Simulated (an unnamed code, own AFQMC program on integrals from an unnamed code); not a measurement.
# CH2N+ (singlet): AFQMC on the coupled-cluster ladder, cc-pVDZ

Aim: compute CH2N+ (singlet) with auxiliary-field quantum Monte Carlo on the same integrals as coupled cluster, and set the energies side by side.

The runs use the unnamed code, Gaussian basis, and an in-house AFQMC program on its integrals; all values are calculated; cc-pVDZ, frozen cores.

The runs, in order: PBE (unrestricted); r2SCAN (unrestricted); PBE0 (unrestricted); B3LYP (unrestricted); wB97M-V (unrestricted); B2PLYP (unrestricted); CCSD(T) on RHF; CCSDT(Q) on RHF; Phaseless AFQMC, CISD trial on RHF; Phaseless AFQMC, first-order trial on RHF; Phaseless AFQMC, CISD trial on RHF; UHF; CCSD(T) on UHF; CCSDT(Q) on UHF; Phaseless AFQMC, CISD trial on UHF; Phaseless AFQMC, first-order trial on UHF.

1 further run of the same task is left out (it didn't finish).

## 1. The geometry

The geometry is a PBE0/def2-TZVP stationary point (not a proven minimum) of the parent state, kept for this charge and spin.

4 atoms, charge 1, spin multiplicity 1.

Atoms are counted from 1 here; the program's logs count them from 0.

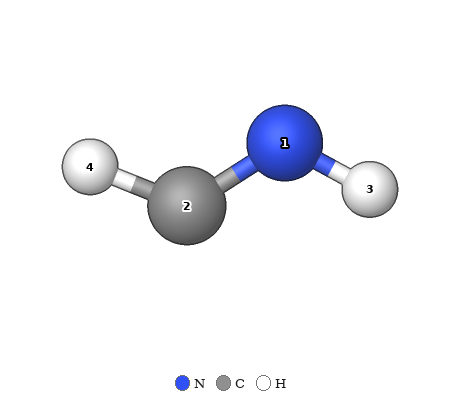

The geometry (nitrogen blue, carbon grey, hydrogen white); atoms are numbered from 1 in the order of the file.

## 2. PBE (unrestricted)

File in.yaml:

```yaml
crystal:
  periodic: [false, false, false]
  atoms:
    - {symbol: N, position_ang: [0.000000, -0.172031, 0.548148]}
    - {symbol: C, position_ang: [0.000000, 0.195022, -0.621447]}
    - {symbol: H, position_ang: [0.000000, 0.535251, 1.282826]}
    - {symbol: H, position_ang: [0.000000, -0.468538, -1.494872]}
basis:
  gaussian: {orbitals: cc-pVDZ}
total_charge: 1
magnetization: {spin_polarized: true, initial_magnetization: 0}
hamiltonian: {xc: {name: PBE}}
output: {orbitals: {seedname: orbitals}}
```

On the command line:

```bash
$ dft run in.yaml --threads 1 --pin off --events-out ev --progress --plain --max-ram 1382MiB
```

Log:

```text
Functional definition: PBE
  name "PBE"
  cite "Perdew, Burke & Ernzerhof, Phys. Rev. Lett. 77, 3865 (1996) doi:10.1103/PhysRevLett.77.3865"
  parent pbe
  parameter kappa = 0.804
  parameter beta = 0.06672455060314922
  exchange = pbe_x(kappa = kappa, mu = beta*pi^2/3)
  correlation = pbe_c(beta = beta)
494 factors; their error is unknown
mean field evaluation 1: about -2533.3999 eV, gradient 5.4e1 eV
mean field evaluation 2: about -2474.0282 eV, gradient 1.0e2 eV
mean field evaluation 4: about -2545.1527 eV, gradient 6.3e0 eV
mean field evaluation 8: about -2545.3448 eV, gradient 1.5e-1 eV
mean field evaluation 16: about -2545.3294 eV, gradient 1.0e-4 eV
mean field -2545.32943679 eV, -93.5391315159 hartree, gradient 2.3e-5 eV, S^2 0.000000; 0 other end points of the search recorded, 0 dependent functions left out
reference -2545.32945533 eV, -93.5391321970 hartree; 7, 7 occupied and 31, 31 virtual orbitals, 494 factors
Total energy: -2545.32945533 eV, -93.5391321970 hartree
```

It took 1.2 s on 1 thread of Intel Xeon 6975P-C (Granite Rapids), shared host.

From the report: ⟨S²⟩ of the determinant 0.000 (pure singlet: 0.00).

## 3. r2SCAN (unrestricted)

in.yaml, as its differences from that of step 2:

```diff
@@ -11,3 +11,2 @@
 magnetization: {spin_polarized: true, initial_magnetization: 0}
-hamiltonian: {xc: {name: PBE}}
-output: {orbitals: {seedname: orbitals}}
+hamiltonian: {xc: {name: r2SCAN}}
```

Same command.

Log:

```text
Functional definition: r2SCAN
  name "r2SCAN"
  cite "Furness, Kaplan, Ning, Perdew & Sun, J. Phys. Chem. Lett. 11, 8208 (2020) doi:10.1021/acs.jpclett.0c02405"
  cite "Furness, Kaplan, Ning, Perdew & Sun, J. Phys. Chem. Lett. 11, 9248 (2020) doi:10.1021/acs.jpclett.0c03077"
  parent r2scan
  parameter k0 = 0.174
  parameter k1 = 0.065
  parameter a1 = 4.9479
  exchange = r2scan_x(k0 = k0, k1 = k1, a1 = a1)
  correlation = r2scan_c
494 factors; their error is unknown
mean field evaluation 1: about -2536.7810 eV, gradient 4.9e1 eV
mean field evaluation 2: about -2486.8034 eV, gradient 9.7e1 eV
mean field evaluation 4: about -2546.7327 eV, gradient 4.4e0 eV
mean field evaluation 8: about -2546.8134 eV, gradient 1.4e-1 eV
mean field evaluation 16: about -2546.8135 eV, gradient 1.7e-5 eV
mean field -2546.81347077 eV, -93.5936687587 hartree, gradient 1.7e-5 eV, S^2 0.000000; 1 other end points of the search recorded, 0 dependent functions left out
reference -2546.81347577 eV, -93.5936689423 hartree; 7, 7 occupied and 31, 31 virtual orbitals, 494 factors
Total energy: -2546.81347577 eV, -93.5936689423 hartree
```

It took 0.75 s on 1 thread of Intel Xeon 6975P-C (Granite Rapids), shared host.

From the report: ⟨S²⟩ of the determinant 0.000 (pure singlet: 0.00).

## 4. PBE0 (unrestricted)

in.yaml, as its differences from that of step 3:

```diff
@@ -11,2 +11,3 @@
 magnetization: {spin_polarized: true, initial_magnetization: 0}
-hamiltonian: {xc: {name: r2SCAN}}
+hamiltonian: {xc: {name: PBE0}}
+output: {orbitals: {seedname: orbitals}}
```

The command is unchanged.

Log:

```text
Functional definition: PBE0
  name "PBE0"
  cite "Adamo & Barone, J. Chem. Phys. 110, 6158 (1999) doi:10.1063/1.478522"
  cite "Perdew, Burke & Ernzerhof, Phys. Rev. Lett. 77, 3865 (1996) doi:10.1103/PhysRevLett.77.3865"
  parent pbe
  parameter a = 0.25
  parameter kappa = 0.804
  parameter beta = 0.06672455060314922
  exchange = (1 - a)*pbe_x(kappa = kappa, mu = beta*pi^2/3) + a*exact_x
  correlation = pbe_c(beta = beta)
355 factors; integrals over basis functions are off by at most 1.3e-3 eV
mean field evaluation 1: about -2536.6824 eV, gradient 4.6e1 eV
mean field evaluation 2: about -2503.0587 eV, gradient 8.8e1 eV
mean field evaluation 4: about -2545.1474 eV, gradient 2.8e0 eV
mean field evaluation 8: about -2545.1815 eV, gradient 2.7e-2 eV
mean field evaluation 16: about -2544.8529 eV, gradient 2.1e0 eV
mean field -2545.18153552 eV, -93.5336962444 hartree, gradient 3.9e-5 eV, S^2 0.000000; 1 other end points of the search recorded, 0 dependent functions left out
reference -2545.18154884 eV, -93.5336967339 hartree; 7, 7 occupied and 31, 31 virtual orbitals, 355 factors
Total energy: -2545.18154884 eV, -93.5336967339 hartree
```

Run time: 0.42 s. Hardware: 1 thread of Intel Xeon 6975P-C (Granite Rapids), shared host.

From the report: ⟨S²⟩ of the determinant 0.000 (pure singlet: 0.00).

## 5. B3LYP (unrestricted)

in.yaml, as its differences from that of step 4:

```diff
@@ -11,3 +11,2 @@
 magnetization: {spin_polarized: true, initial_magnetization: 0}
-hamiltonian: {xc: {name: PBE0}}
-output: {orbitals: {seedname: orbitals}}
+hamiltonian: {xc: {name: B3LYP}}
```

Launched as before.

Log, shortened:

```text
Functional definition: B3LYP
  name "B3LYP"
  cite "Stephens, Devlin, Chabalowski & Frisch, J. Phys. Chem. 98, 11623 (1994) doi:10.1021/j100096a001"
  cite "Becke, Phys. Rev. A 38, 3098 (1988) doi:10.1103/PhysRevA.38.3098"
  cite "Lee, Yang & Parr, Phys. Rev. B 37, 785 (1988) doi:10.1103/PhysRevB.37.785"
  cite "Vosko, Wilk & Nusair, Can. J. Phys. 58, 1200 (1980) doi:10.1139/p80-159"
[...]
355 factors; integrals over basis functions are off by at most 1.3e-3 eV
[...]
mean field -2548.30946540 eV, -93.6486455473 hartree, gradient 1.4e-5 eV, S^2 0.000000; 1 other end points of the search recorded, 0 dependent functions left out
reference -2548.30960665 eV, -93.6486507382 hartree; 7, 7 occupied and 31, 31 virtual orbitals, 355 factors
Total energy: -2548.30960665 eV, -93.6486507382 hartree
```

Run time: 0.42 s. Hardware: 1 thread of Intel Xeon 6975P-C (Granite Rapids), shared host.

From the report: ⟨S²⟩ of the determinant 0.000 (pure singlet: 0.00).

## 6. wB97M-V (unrestricted)

in.yaml, as its differences from that of step 5:

```diff
@@ -11,2 +11,3 @@
 magnetization: {spin_polarized: true, initial_magnetization: 0}
-hamiltonian: {xc: {name: B3LYP}}
+hamiltonian: {xc: {name: wB97M-V}}
+output: {orbitals: {seedname: orbitals}}
```

Launched as before.

Log, shortened:

```text
Functional definition: wB97M-V
  name "wB97M-V"
  cite "Mardirossian & Head-Gordon, J. Chem. Phys. 144, 214110 (2016) doi:10.1063/1.4952647"
  cite "Becke, J. Chem. Phys. 107, 8554 (1997) doi:10.1063/1.475007"
  cite "Vydrov & Van Voorhis, J. Chem. Phys. 133, 244103 (2010) doi:10.1063/1.3521275"
  # Of w^i u^j: cxij and so on, Table III.
[...]
  gx(w, u) = 1 - cx + cx01*u + cx10*w
  gss(w, u) = css00 + css04*u^4 + css10*w + css20*w^2 + css43*w^4*u^3
  gos(w, u) = cos00 + cos10*w + (cos20 + cos21*u)*w^2 + (cos60 + cos61*u)*w^6
[...]
      + integral(e_c_pw_mod_opposite_spin*gos(b97_w_opposite, b97_u_opposite)) + vv10(b, c)
355 factors; integrals over basis functions are off by at most 1.3e-3 eV
109 factors; integrals over basis functions are off by at most 6.8e-6 eV
[...]
mean field -2547.32444417 eV, -93.6124466849 hartree, gradient 3.7e-5 eV, S^2 0.000000; 0 other end points of the search recorded, 0 dependent functions left out
reference -2547.32446475 eV, -93.6124474412 hartree; 7, 7 occupied and 31, 31 virtual orbitals, 355 factors
Total energy: -2547.32446475 eV, -93.6124474412 hartree
```

It took 1.1 s on 1 thread of Intel Xeon 6975P-C (Granite Rapids), shared host.

From the report: ⟨S²⟩ of the determinant 0.000 (pure singlet: 0.00).

## 7. B2PLYP (unrestricted)

in.yaml, as its differences from that of step 6:

```diff
@@ -11,3 +11,3 @@
 magnetization: {spin_polarized: true, initial_magnetization: 0}
-hamiltonian: {xc: {name: wB97M-V}}
-output: {orbitals: {seedname: orbitals}}
+hamiltonian: {xc: {name: B2PLYP}}
+correlation: {electrons: outside_noble_gas}
```

Same command.

Log, shortened:

```text
Functional definition: B2PLYP
  name "B2PLYP"
  cite "Grimme, J. Chem. Phys. 124, 034108 (2006) doi:10.1063/1.2148954"
  cite "Becke, Phys. Rev. A 38, 3098 (1988) doi:10.1103/PhysRevA.38.3098"
  cite "Lee, Yang & Parr, Phys. Rev. B 37, 785 (1988) doi:10.1103/PhysRevB.37.785"
[...]
355 factors; integrals over basis functions are off by at most 1.3e-3 eV
[...]
mean field -2543.10650875 eV, -93.4574404172 hartree, gradient 5.1e-6 eV, S^2 0.000000; 4 other end points of the search recorded, 0 dependent functions left out
2 core orbitals not correlated: weight in the atoms' cores, before any rotation towards them, 1.000 or more for the frozen orbitals, at most 0.000 for the correlated occupied ones
reference -2543.10659716 eV, -93.4574436660 hartree; 5, 5 occupied and 31, 31 virtual orbitals, 355 factors
second order -10.80898270 eV of doubles, -0.00000000 eV of singles
Total energy: -2546.02502249 eV, -93.5646938186 hartree
```

It took 0.93 s on 1 thread of Intel Xeon 6975P-C (Granite Rapids), shared host.

From the report: ⟨S²⟩ of the determinant 0.000 (pure singlet: 0.00).

## 8. CCSD(T) on RHF

in.yaml, as its differences from that of step 7:

```diff
@@ -10,4 +10,3 @@
 total_charge: 1
-magnetization: {spin_polarized: true, initial_magnetization: 0}
-hamiltonian: {xc: {name: B2PLYP}}
-correlation: {electrons: outside_noble_gas}
+magnetization: {spin_polarized: false}
+correlation: {method: ccsd_t, electrons: outside_noble_gas, hamiltonian_folder: ham}
```

Launched as before.

Log, shortened:

```text
Functional definition: HF
  name "HF"
  cite "Fock, Z. Phys. 61, 126 (1930) doi:10.1007/BF01340294"
  parent pbe
[...]
355 factors; integrals over basis functions are off by at most 1.3e-3 eV
[...]
mean field -2533.02199042 eV, -93.0868412038 hartree, gradient 1.7e-6 eV, S^2 0.000000; 0 other end points of the search recorded, 0 dependent functions left out; unrestricted orbitals would lower it
2 core orbitals not correlated: weight in the atoms' cores, before any rotation towards them, 1.000 or more for the frozen orbitals, at most 0.000 for the correlated occupied ones
reference -2533.02199042 eV, -93.0868412038 hartree; 5, 5 occupied and 31, 31 virtual orbitals, 355 factors
second order -8.31408922 eV of doubles, -0.00000000 eV of singles
cycle   1  -8.01169919 eV  change    3.0e-1 eV  update   1.2e-1
[...]
cycle  10  -8.57059535 eV  change   -2.9e-6 eV  update   7.3e-6
perturbative correction -0.43869713 eV, -0.0161218221 hartree
Total energy: -2542.03128289 eV, -93.4179265956 hartree
```

It took 0.27 s on 1 thread of Intel Xeon 6975P-C (Granite Rapids), shared host.

From the report: correlation -9.0093 eV; T1 0.027; largest double amplitude 0.15.

This run also writes the integrals to the folder ham.

## 9. CCSDT(Q) on RHF

in.yaml, as its differences from that of step 8:

```diff
@@ -11,2 +11,2 @@
 magnetization: {spin_polarized: false}
-correlation: {method: ccsd_t, electrons: outside_noble_gas, hamiltonian_folder: ham}
+correlation: {method: ccsdt_q, electrons: outside_noble_gas}
```

Same command.

Log, shortened:

```text
Functional definition: HF
  name "HF"
  cite "Fock, Z. Phys. 61, 126 (1930) doi:10.1007/BF01340294"
  parent pbe
[...]
698 factors; integrals over basis functions are off by at most 1.9e-7 eV
[...]
mean field -2533.02201594 eV, -93.0868421417 hartree, gradient 1.7e-6 eV, S^2 0.000000; 0 other end points of the search recorded, 0 dependent functions left out; unrestricted orbitals would lower it
2 core orbitals not correlated: weight in the atoms' cores, before any rotation towards them, 1.000 or more for the frozen orbitals, at most 0.000 for the correlated occupied ones
reference -2533.02201594 eV, -93.0868421417 hartree; 5, 5 occupied and 31, 31 virtual orbitals, 698 factors
second order -8.31409764 eV of doubles, -0.00000000 eV of singles
cycle   1  -8.01168469 eV  change    3.0e-1 eV  update   1.4e-1
[...]
cycle  15  -9.01661481 eV  change    4.0e-7 eV  update   4.9e-7
perturbative correction -0.04970343 eV, -0.0018265674 hartree
Total energy: -2542.08833418 eV, -93.4200231917 hartree
```

It took 2.2 s on 1 thread of Intel Xeon 6975P-C (Granite Rapids), shared host.

From the report: correlation -9.0663 eV; T1 0.026; largest double amplitude 0.17.

## 10. Phaseless AFQMC, CISD trial on RHF

It reads the integrals that the CCSD(T) run on this determinant wrote.

On the command line:

```bash
$ afqmc ham --method phaseless --trial cisd --walkers 70 --populations 1 --least-time 40 --time-step 0.005 --steps-per-block 50 --equilibration-blocks 28 --max-blocks 300 --target-error 0.00038 --factor-cut 1e-05 --seed 2915 --release-times 0.24,0.51,0.99,1.62,2.4 --release-step 0.03 --release-every 4 --taylor-order 6
```

Log:

```text
orbitals 36  electrons 5 5  factors 284 of 355
reference energy -93.08684120 Eh
CCSD correlation -0.31496323 Eh in 12 cycles, weight of the determinant in the CISD state 0.8608
energy of the start -93.401804 Eh
 block  time / (1/Eh)  mean weight  energy / Eh
     1     0.250  0.9994  -93.397781
     2     0.500  1.0010  -93.403668
     3     0.750  1.0007  -93.409198
     4     1.000  0.9970  -93.408131
     5     1.250  1.0012  -93.408064
     6     1.500  1.0016  -93.410224
     7     1.750  1.0021  -93.413588
     8     2.000  0.9997  -93.411931
     9     2.250  0.9989  -93.417880
    10     2.500  1.0003  -93.413226
    17     4.250  0.9993  -93.407093
    25     6.250  0.9998  -93.460368
    33     8.250  0.9995  -93.419204
    41    10.250  0.9991  -93.405442
    49    12.250  1.0002  -93.412532
    57    14.250  1.0002  -93.412663
    65    16.250  0.9991  -93.412112
    73    18.250  1.0003  -93.420052
    81    20.250  0.9988  -93.421927
    89    22.250  1.0004  -93.457971
    97    24.250  0.9974  -93.410348
   105    26.250  1.0006  -93.423531
   113    28.250  1.0013  -93.416114
   121    30.250  1.0004  -93.422888
   129    32.250  0.9993  -93.410097
   137    34.250  1.0023  -93.432274
   145    36.250  1.0014  -93.417973
   153    38.250  1.0020  -93.411609
   161    40.250  0.9976  -93.412252
   169    42.250  0.9972  -93.413699
   177    44.250  0.9988  -93.405866
   185    46.250  0.9999  -93.408848
   193    48.250  1.0004  -93.416808
   201    50.250  1.0004  -93.427893
   209    52.250  1.0007  -93.410309
   217    54.250  1.0011  -93.420216
   225    56.250  1.0005  -93.408600
   233    58.250  0.9988  -93.415960
   241    60.250  1.0000  -93.414558
   249    62.250  1.0012  -93.428321
   257    64.250  0.9986  -93.426618
   265    66.250  1.0011  -93.414963
   273    68.250  0.9995  -93.416261
   281    70.250  1.0008  -93.421565
   289    72.250  1.0000  -93.403165
   297    74.250  1.0020  -93.417233
   305    76.250  1.0013  -93.417264
   313    78.250  1.0002  -93.415218
   321    80.250  0.9995  -93.415440
blocks merged  error / Eh  count
     1  0.000591  300
     2  0.000708  150
     4  0.000878  75
     8  0.001076  37
    16  0.001051  18
    32  0.001167  9
released: time / (1/Eh)  energy / Eh  error  mean overlap
  0.24  -93.418487  0.000893  0.9940
  0.51  -93.420310  0.000749  0.9890
  0.99  -93.419992  0.000891  0.9892
  1.62  -93.422238  0.000920  0.9662
  2.40  -93.421226  0.001624  0.9615
energy -93.417683 +/- 0.001076 Eh
```

Hardware: 1 thread of Intel Xeon 6975P-C (Granite Rapids), shared host.

Energy -2542.0247 ± 0.0293 eV. Caveats: constraint bias not in the error; error above the target.

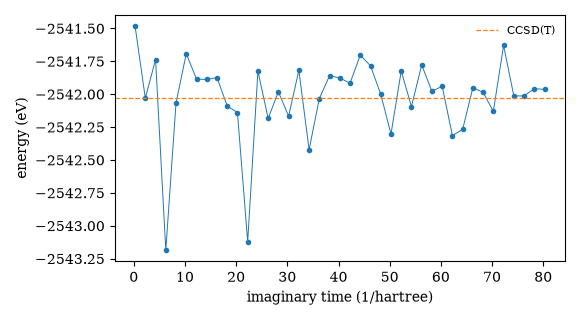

Block energies along the walk.

## 11. Phaseless AFQMC, first-order trial on RHF (settings varied)

It reads the integrals that the CCSD(T) run on this determinant wrote.

On the command line:

```bash
$ afqmc ham --method phaseless --trial mp1 --walkers 20 --populations 1 --least-time 40 --time-step 0.01 --steps-per-block 5 --equilibration-blocks 60 --max-blocks 1200 --target-error 0.00076 --factor-cut 1e-05 --seed 8762 --taylor-order 6
```

Log:

```text
orbitals 36  electrons 5 5  factors 284 of 355
reference energy -93.08684120 Eh
CCSD correlation -0.31496323 Eh in 12 cycles, weight of the determinant in the CISD state 0.8608
energy of the start -93.392378 Eh
 block  time / (1/Eh)  mean weight  energy / Eh
     1     0.050  1.0033  -93.390687
     2     0.100  1.0035  -93.389784
     3     0.150  1.0033  -93.390810
     4     0.200  1.0066  -93.390943
     5     0.250  0.9958  -93.390099
     6     0.300  1.0053  -93.389980
     7     0.350  1.0017  -93.391306
     8     0.400  1.0115  -93.387942
     9     0.450  1.0029  -93.383121
    10     0.500  1.0004  -93.384325
    32     1.600  1.0008  -93.413079
    63     3.150  0.9944  -93.415906
    94     4.700  0.9999  -93.421368
   125     6.250  1.0040  -93.426095
   156     7.800  1.0056  -93.405567
   187     9.350  0.9975  -93.419903
   218    10.900  1.0010  -93.387399
   249    12.450  1.0103  -93.441885
   280    14.000  0.9993  -93.425516
   311    15.550  0.9955  -93.417503
   342    17.100  1.0027  -93.421195
   373    18.650  1.0019  -93.426585
   404    20.200  0.9993  -93.426569
   435    21.750  1.0022  -93.427101
   466    23.300  1.0043  -93.462161
   497    24.850  0.9986  -93.401609
   528    26.400  0.9904  -93.434347
   559    27.950  0.9899  -93.411418
   590    29.500  0.9964  -93.417874
   621    31.050  0.9964  -93.414466
   652    32.600  1.0021  -93.415508
   683    34.150  0.9879  -93.410411
   714    35.700  0.9903  -93.433817
   745    37.250  0.9947  -93.406225
   776    38.800  0.9957  -93.407726
   807    40.350  1.0121  -93.417411
   838    41.900  1.0005  -93.411615
   869    43.450  1.0042  -93.406739
   900    45.000  0.9993  -93.419588
   931    46.550  1.0077  -93.456188
   962    48.100  1.0120  -93.423222
   993    49.650  0.9959  -93.401860
  1024    51.200  0.9963  -93.393348
  1055    52.750  1.0016  -93.410991
  1086    54.300  1.0010  -93.415400
  1117    55.850  1.0031  -93.398714
  1148    57.400  0.9931  -93.438989
  1179    58.950  0.9979  -93.413030
  1210    60.500  1.0033  -93.419024
  1241    62.050  1.0009  -93.405452
blocks merged  error / Eh  count
     1  0.000441  1200
     2  0.000581  600
     4  0.000767  300
     8  0.000953  150
    16  0.001113  75
    32  0.001323  37
    64  0.001560  18
   128  0.001818  9
energy -93.418771 +/- 0.001560 Eh
```

Energy -2542.0543 ± 0.0425 eV. Caveats: constraint bias not in the error; error above the target.

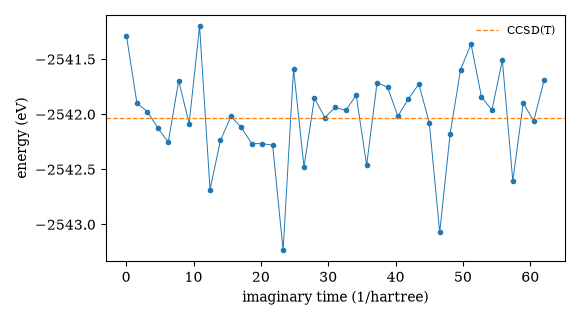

Block energies along the walk.

(Part 1 of 2 ends here.)
